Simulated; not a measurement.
# GaH (triplet): from Hartree-Fock to the top rungs at distance Ga1–H2 = 2.620 Å, cc-pVQZ, part 2 of 2

Gaussian basis; cc-pVQZ, core rule «outside noble gas», up to 14 orbitals frozen. The steps go on from the part before.

**7. CCSDT(Q) on UHF**

File in.yaml:

```yaml
crystal:
  periodic: [false, false, false]
  atoms:
    - {symbol: Ga, position_ang: [0.000000, 0.000000, 0.000000]}
    - {symbol: H, position_ang: [0.000000, 0.000000, 2.620000]}
basis:
  gaussian: {orbitals: cc-pVQZ}
magnetization: {spin_polarized: true, initial_magnetization: 2}
correlation: {method: ccsdt_q, electrons: outside_noble_gas}
```

Command:

```
$ dft run in.yaml --threads 1 --pin off --events-out ev --progress --plain --max-ram 2393MiB
```

The log of the run:

```text
Functional definition: HF
  name "HF"
  cite "Fock, Z. Phys. 61, 126 (1930) doi:10.1007/BF01340294"
  parent pbe
  exchange = exact_x
  correlation = 0
1082 factors; integrals over basis functions are off by at most 2.3e-7 eV
mean field evaluation 1: about -52347.6381 eV, gradient 4.8e0 eV
mean field evaluation 2: about -52347.6405 eV, gradient 4.8e0 eV
mean field evaluation 4: about -52348.2791 eV, gradient 8.7e-1 eV
mean field evaluation 8: about -52348.2831 eV, gradient 9.6e-4 eV
mean field evaluation 16: about -52348.2814 eV, gradient 2.2e-1 eV
mean field evaluation 32: about -52347.5711 eV, gradient 6.0e-4 eV
mean field evaluation 64: about -52347.5680 eV, gradient 7.9e-1 eV
mean field evaluation 96: about -52347.5711 eV, gradient 7.8e-4 eV
mean field evaluation 128: about -52348.2810 eV, gradient 1.9e-1 eV
mean field -52348.28310246 eV, -1923.7639210748 hartree, gradient 2.0e-6 eV, S^2 2.026875; 9 other end points of the search recorded, 0 dependent functions left out
determinant -52348.28310246 eV, -1923.7639210748 hartree, with singles and doubles -52349.74614418 eV, -1923.8176868661 hartree
determinant -52347.57112489 eV, -1923.7377563817 hartree, with singles and doubles -52349.05940972 eV, -1923.7924498403 hartree
14 core orbitals not correlated: weight in the atoms' cores, before any rotation towards them, 1.000 or more for the frozen orbitals, at most 0.000 for the correlated occupied ones
reference -52348.28310246 eV, -1923.7639210748 hartree; 3, 1 occupied and 81, 83 virtual orbitals, 1082 factors
second order -1.04107188 eV of doubles, -0.00000000 eV of singles
cycle   1  -1.25342019 eV  change   -2.1e-1 eV  update   5.7e-2
cycle   2  -1.43772525 eV  change   -1.8e-1 eV  update   2.9e-2
cycle   3  -1.43894970 eV  change   -1.2e-3 eV  update   8.3e-3
cycle   4  -1.44725198 eV  change   -8.3e-3 eV  update   5.2e-3
cycle   5  -1.45061744 eV  change   -3.4e-3 eV  update   3.4e-3
cycle   6  -1.44994709 eV  change    6.7e-4 eV  update   2.1e-3
cycle   7  -1.45156878 eV  change   -1.6e-3 eV  update   1.2e-3
cycle   8  -1.45222059 eV  change   -6.5e-4 eV  update   3.8e-4
cycle   9  -1.45203791 eV  change    1.8e-4 eV  update   1.6e-4
cycle  10  -1.45205068 eV  change   -1.3e-5 eV  update   6.9e-5
cycle  11  -1.45203259 eV  change    1.8e-5 eV  update   3.6e-5
cycle  12  -1.45203521 eV  change   -2.6e-6 eV  update   2.1e-5
cycle  13  -1.45203450 eV  change    7.2e-7 eV  update   9.3e-6
cycle  14  -1.45203159 eV  change    2.9e-6 eV  update   2.7e-6
cycle  15  -1.45203112 eV  change    4.7e-7 eV  update   1.1e-6
cycle  16  -1.45203120 eV  change   -8.9e-8 eV  update   6.1e-7
cycle  17  -1.45203122 eV  change   -1.1e-8 eV  update   3.0e-7
perturbative correction -0.00033460 eV, -0.0000122963 hartree
Total energy: -52349.73546828 eV, -1923.8172945341 hartree
```

Run time: 63 s. Hardware: 1 thread of Arm Neoverse V2, shared host; peak memory 0.99 GiB.

From the report: ⟨S²⟩ of the determinant 2.027 (pure triplet: 2.00); correlation -1.4524 eV; T1 0.021; largest double amplitude 0.08.

**8. CASSCF and NEVPT2, 4 electrons in 5 orbitals**

File in.yaml:

```yaml
crystal:
  periodic: [false, false, false]
  atoms:
    - {symbol: Ga, position_ang: [0.000000, 0.000000, 0.000000]}
    - {symbol: H, position_ang: [0.000000, 0.000000, 2.620000]}
basis:
  gaussian: {orbitals: cc-pVQZ}
magnetization: {spin_polarized: false, initial_magnetization: 2}
correlation: {method: sc_nevpt2, electrons: outside_noble_gas, active_space: {window: {electrons: 4, orbitals: 5}, shells: [{species: Ga, l: s, shell: 4}, {species: Ga, l: p, shell: 4}, {species: H, l: s, shell: 1}]}}
```

The command is unchanged.

The log of the run:

```text
Functional definition: HF
  name "HF"
  cite "Fock, Z. Phys. 61, 126 (1930) doi:10.1007/BF01340294"
  parent pbe
  exchange = exact_x
  correlation = 0
1082 factors; integrals over basis functions are off by at most 2.3e-7 eV
mean field evaluation 1: about -52347.3269 eV, gradient 5.0e0 eV
mean field evaluation 2: about -52347.3295 eV, gradient 5.0e0 eV
mean field evaluation 4: about -52348.1678 eV, gradient 1.3e0 eV
mean field evaluation 8: about -52348.1732 eV, gradient 1.9e-4 eV
mean field evaluation 16: about -52345.3846 eV, gradient 4.5e0 eV
mean field evaluation 32: about -52348.1732 eV, gradient 3.1e-3 eV
mean field evaluation 64: about -52348.1147 eV, gradient 1.1e0 eV
mean field -52348.17318871 eV, -1923.7598818187 hartree, gradient 2.3e-6 eV, S^2 2.000000; 10 other end points of the search recorded, 0 dependent functions left out
reference -52348.17318871 eV, -1923.7598818187 hartree; 17, 15 occupied and 81, 83 virtual orbitals, 1082 factors
state -52348.81735477 eV, -1923.7835544850 hartree
state -52348.81735477 eV, -1923.7835544850 hartree; corrected -52349.50470470 eV, -1923.8088141291 hartree
Total energy: -52349.50470470 eV, -1923.8088141291 hartree
Checks for a lower state left out: starts, orbital_swaps
```

Wall time 7.5 s (1 thread of Arm Neoverse V2, shared host).

From the report: 24 determinants; active occupations 1.92, 1.00, 1.00, 0.04, 0.04.

**9. Full CI**

File in.yaml:

```yaml
crystal:
  periodic: [false, false, false]
  atoms:
    - {symbol: Ga, position_ang: [0.000000, 0.000000, 0.000000]}
    - {symbol: H, position_ang: [0.000000, 0.000000, 2.620000]}
basis:
  gaussian: {orbitals: cc-pVQZ}
magnetization: {spin_polarized: false, initial_magnetization: 2}
correlation: {method: fci, electrons: outside_noble_gas}
```

The command is unchanged.

The log of the run:

```text
Functional definition: HF
  name "HF"
  cite "Fock, Z. Phys. 61, 126 (1930) doi:10.1007/BF01340294"
  parent pbe
  exchange = exact_x
  correlation = 0
1082 factors; integrals over basis functions are off by at most 2.3e-7 eV
mean field evaluation 1: about -52347.3269 eV, gradient 5.0e0 eV
mean field evaluation 2: about -52347.3295 eV, gradient 5.0e0 eV
mean field evaluation 4: about -52348.1678 eV, gradient 1.3e0 eV
mean field evaluation 8: about -52348.1732 eV, gradient 1.9e-4 eV
mean field evaluation 16: about -52345.3846 eV, gradient 4.5e0 eV
mean field evaluation 32: about -52348.1732 eV, gradient 3.1e-3 eV
mean field evaluation 64: about -52348.1147 eV, gradient 1.1e0 eV
mean field evaluation 96: about -52347.4995 eV, gradient 5.3e-2 eV
mean field -52348.17318871 eV, -1923.7598818187 hartree, gradient 2.3e-6 eV, S^2 2.000000; 10 other end points of the search recorded, 0 dependent functions left out
mean field evaluation 128: about -52347.9317 eV, gradient 1.2e0 eV
determinant -52348.17318871 eV, -1923.7598818187 hartree, with singles and doubles -52349.74363588 eV, -1923.8175946880 hartree
determinant -52347.50097549 eV, -1923.7351784387 hartree, with singles and doubles -52349.05593348 eV, -1923.7923220907 hartree
14 core orbitals not correlated: weight in the atoms' cores, before any rotation towards them, 1.000 or more for the frozen orbitals, at most 0.000 for the correlated occupied ones
reference -52348.17318871 eV, -1923.7598818187 hartree; 3, 1 occupied and 81, 83 virtual orbitals, 1082 factors
state -52349.73026344 eV, -1923.8171032597 hartree
Total energy: -52349.73026344 eV, -1923.8171032597 hartree
```

Wall time 40 s (1 thread of Arm Neoverse V2, shared host); peak memory 0.6 GiB.

From the report: 3,037,760 determinants, symmetry B1.

**10. Full CI in the symmetry of the determinant**

Changes to in.yaml since step 9:

```diff
@@ -6,3 +6,3 @@
 basis:
-  gaussian: {orbitals: cc-pVQZ}
+  gaussian: {orbitals: cc-pVQZ, occupation: {up: {"A1": 9, "A2": 1, "B1": 3, "B2": 4}, down: {"A1": 8, "A2": 1, "B1": 3, "B2": 3}}}
 magnetization: {spin_polarized: false, initial_magnetization: 2}
```

Launched as before.

The log of the run:

```text
Functional definition: HF
  name "HF"
  cite "Fock, Z. Phys. 61, 126 (1930) doi:10.1007/BF01340294"
  parent pbe
  exchange = exact_x
  correlation = 0
1082 factors; integrals over basis functions are off by at most 2.3e-7 eV
mean field evaluation 1: about -52347.3271 eV, gradient 5.0e0 eV
mean field evaluation 2: about -52348.0744 eV, gradient 2.6e0 eV
mean field evaluation 4: about -52348.1720 eV, gradient 2.2e-1 eV
mean field evaluation 8: about -52348.1732 eV, gradient 1.5e-5 eV
mean field -52348.17318871 eV, -1923.7598818187 hartree, gradient 1.2e-6 eV, S^2 2.000000; 0 other end points of the search recorded, 0 dependent functions left out
mean field evaluation 16: about -52348.2826 eV, gradient 2.2e-1 eV
mean field evaluation 32: about -52347.5711 eV, gradient 6.5e-4 eV
14 core orbitals not correlated: weight in the atoms' cores, before any rotation towards them, 1.000 or more for the frozen orbitals, at most 0.000 for the correlated occupied ones
reference -52348.17318871 eV, -1923.7598818187 hartree; 3, 1 occupied and 81, 83 virtual orbitals, 1082 factors
state -52349.73026344 eV, -1923.8171032596 hartree
Total energy: -52349.73026344 eV, -1923.8171032596 hartree
```

Run time: 15 s. Hardware: 1 thread of Arm Neoverse V2, shared host; peak memory 0.51 GiB.

From the report: 3,037,760 determinants, symmetry B2.

**11. Natural occupations**

Natural occupations of the FCI state about the gap (report; correlated orbitals 1 to 10): 1.900, 0.998, 0.981, 0.039, 0.036, 0.010, 0.009, 0.008, 0.006, 0.004. The count of effectively unpaired electrons, Σ n²(2 − n)², is 2.05; a single determinant of this spin has 2.

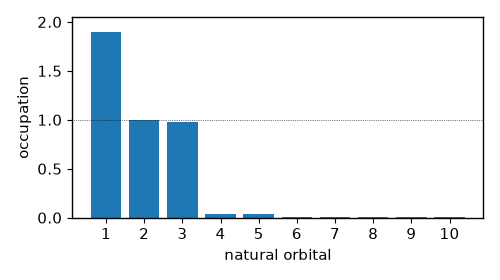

Natural occupations of the FCI state.

**12. The ladder**

The yardstick is full CI for this spin, exact in this basis with these frozen cores. Rows without a time come out of other runs: HF, MP2 and CCSD of CCSD(T), CCSDT of CCSDT(Q), CASSCF and MRCISD of the multireference runs.

Differences are taken before rounding.

```csv
method,energy from the lowest RHF (meV),from FCI (meV),time
RHF,0.0,+1557.1,
UHF,-109.9,+1447.2,
RMP2,-1151.3,+405.8,
UMP2,-1151.0,+406.1,
RCCSD,-1507.4,+49.6,
UCCSD,-1515.7,+41.4,
RCCSD(T),-1545.7,+11.3,9 s
UCCSD(T),-1550.6,+6.5,7 s
BCCD(T),-1545.6,+11.5,11 s
RCCSDT,-1557.1,0.0,
UCCSDT,-1561.9,-4.9,
RCCSDT(Q),-1557.4,-0.3,67 s
UCCSDT(Q),-1562.3,-5.2,63 s
CASSCF valence,-644.2,+912.9,
NEVPT2 valence,-1331.5,+225.6,7.5 s
FCI,-1557.1,0,40 s
```

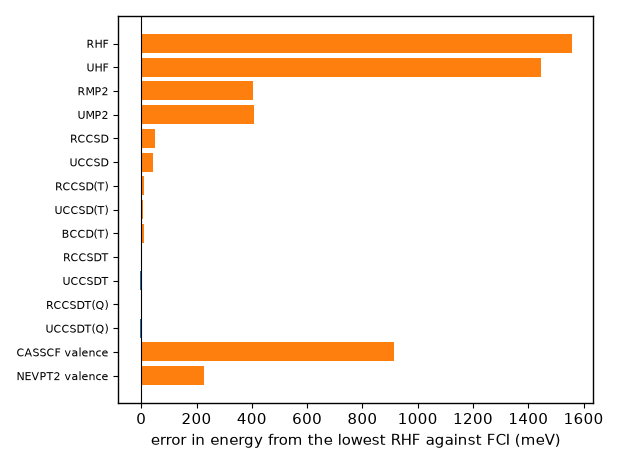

Error of each method against FCI.

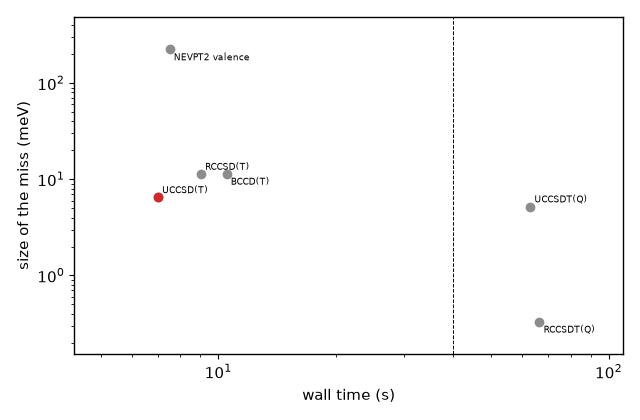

Miss against cost. Red marks the levels that no quicker level drawn beats (of those quicker than the yardstick), and the dashed line is the time of FCI. Times are from a shared host.

**13. Results**

This closing draws on all 2 parts.

| quantity | value |
| --- | --- |
| FCI below the RHF energy | -1.5571 eV |
| RMP2 from FCI | +405.8 meV |
| UMP2 from FCI | +406.1 meV |
| RCCSD from FCI | +49.6 meV |
| RCCSD(T) from FCI | +11.3 meV |
| UCCSD(T) from FCI | +6.5 meV |
| RCCSDT(Q) from FCI | -0.3 meV |
| UCCSDT(Q) from FCI | -5.2 meV |
| NEVPT2 valence from FCI | +225.6 meV |
| levels within 1 kcal/mol (43 meV) | UCCSD, RCCSD(T), UCCSD(T), BCCD(T), RCCSDT, UCCSDT, RCCSDT(Q), UCCSDT(Q) |
| T1 diagnostic | 0.034 |
| effectively unpaired electrons | 2.05 |

In words: RCCSD(T) lands +11.3 meV from the yardstick (0.7 % of the correlation energy). UCCSDT, UCCSDT(Q) fall below full CI: unrestricted runs freeze a spin-polarised core, another one than full CI's, and coupled cluster isn't variational. One determinant dominates. These misses are within one basis, not against nature; the frozen cores of restricted and unrestricted runs differ, which can shift their rows.

UCCSD(T) reaches 6.5 meV from the reference in 7 s, where FCI took 40 s.
